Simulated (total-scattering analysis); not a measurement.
# S(Q) of aqueous RbBr, 2.0 mol/kg

922 atoms of aqueous RbBr, 2.0 mol/kg at 300 K were simulated by classical molecular dynamics, Joung-Cheatham ions (J. Phys. Chem. B 112, 9020 (2008)); SPC/E water (Berendsen, Grigera and Straatsma, J. Phys. Chem. 91, 6269 (1987)). The density is 1.23 g/cm³. All curves are averages over 12.5 ps.

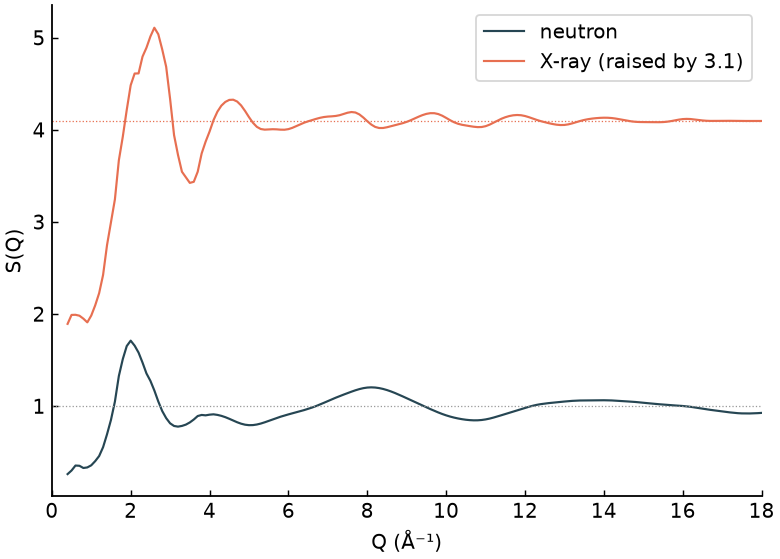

The X-ray curve is highest at Q = 2.61 Å⁻¹ (S ≈ 2.0), the neutron curve at 1.99 Å⁻¹ (S ≈ 1.7). The two differ because they weigh the pairs of atoms differently: O–O counts for 40 % with X-rays (at Q = 0, by the numbers of electrons) and 9 % with neutrons, H–H for 3 % and 46 %. For neutrons all hydrogen is taken as deuterium. A peak at 2.61 Å⁻¹, the first clear one of the X-ray curve, means a repeat length of 2π/2.61 = 2.41 Å. S(Q) may fall below zero in this (Faber–Ziman) form, because a smooth part from the difference between the atoms, ⟨f²⟩ − ⟨f⟩², is taken off first.

| pair (the largest shares) | share for X-rays at Q = 0 (%) | share for neutrons (%) |
| --- | --- | --- |
| H–H | 2.5 | 46.1 |
| O–H | 20.1 | 40.1 |
| O–O | 40.1 | 8.7 |
| Rb–O | 13.6 | 0.8 |
| Br–O | 12.8 | 0.7 |
| Rb–H | 3.4 | 1.8 |

The run (LAMMPS, dynamics of 21800 steps in all, Rb11H600Br11O300, 922 atoms) took 86 s on 1 thread of Arm Neoverse V1, shared host.
